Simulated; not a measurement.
# Electron bands of BN

BN (space group P6₃/mmc, No. 194); a = 2.498 Å and c = 6.636 Å. These bands were calculated with the PBE functional (a plane-wave cutoff of 420 eV and 12 × 12 × 4 k-points). Dots are the computed points. Zero is the top of the valence band.

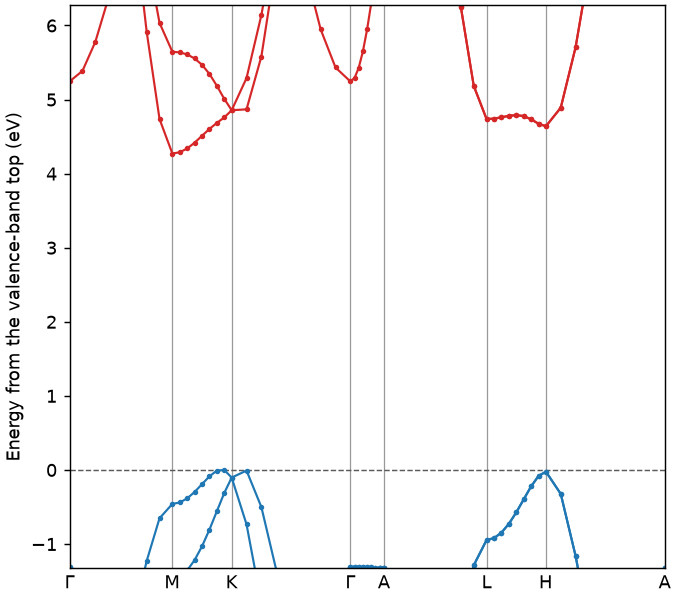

**Where on the path does the valence band peak?** Between K and M (about 13 % of the way from K). Another maximum, between K and Γ (about 13 % of the way from K), lies only 8 meV lower.

**Where is the bottom of the conduction band?** At M.

**Is the gap on this path direct, and how large is it?** Indirect, 4.27 eV; the smallest vertical gap is 4.66 eV.

PBE as a rule gives too small a gap, so the measured one is probably larger.

Run times and hardware (PBE, BN, 4 atoms, k-mesh 12×12×4, cutoff 420 eV), all on 4 threads of Intel Xeon Platinum 8259CL at 2.50GHz (Skylake/Cascade Lake), shared host:

| run | dense mesh | wall time |
| --- | --- | --- |
| SCF | – | 0.7 s |
| SCF, dense-mesh levels and bands, from a saved state | 24×24×8 | 2.2 s |
